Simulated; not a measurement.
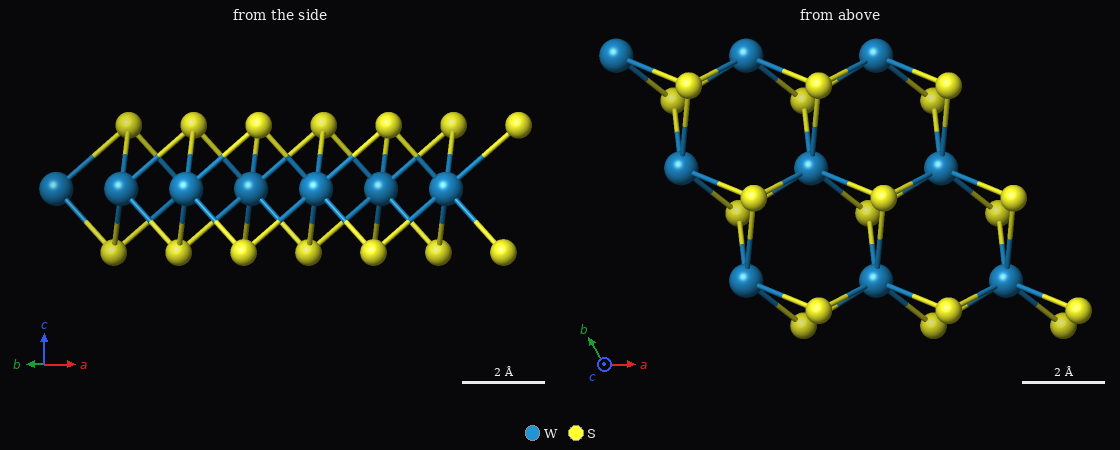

A ball-and-stick picture of a periodic sheet, seen from the side and from above. The surface normal points up in side views; the vacuum is left out. 3×3 cells are drawn in the plane, with atoms at the edges repeated.

The cell holds 1 W, 2 S.

Q: How is each face terminated?

A: The top face ends in S, the bottom face in S. The two faces are alike.

Q: How far does the slab extend along the normal?

A: About 3.1 Å from the lowest to the highest atom.

Q: Count the planes and say what each contains, starting at the top.

A: Three planes: S / W / S.

Q: What is bonded to what?

A: The neighbours of W are six S in a distorted trigonal prismatic arrangement at about 2.2 to 2.6 Å. S sits among three W in a trigonal pyramidal arrangement at about 2.2 to 2.6 Å. Not all metal-metal contacts are counted. The bonds build WS2 layers parallel to the surface.

The cell started as a structure listed in the Materials Project. The cell was then strained or its atoms displaced on purpose. A calculation with the program used it as input.

At this level of theory the run's own cell isn't at rest (forces up to 3.2 eV/Å), so its distances can differ from those at equilibrium, the more so the softer the solid.

Cost: the r2SCAN single point behind this (3 atoms in its input) took 32 s on 2 threads of Intel Xeon Platinum 8488C (Sapphire Rapids), with a peak memory of 0.91 GiB. Command: `dft run input.yaml --threads 2 --pin off --max-ram 5120MiB --backend cpu --events-out ev --progress --plain --runs-dir out`. The host was shared with other jobs. The program was a development build.
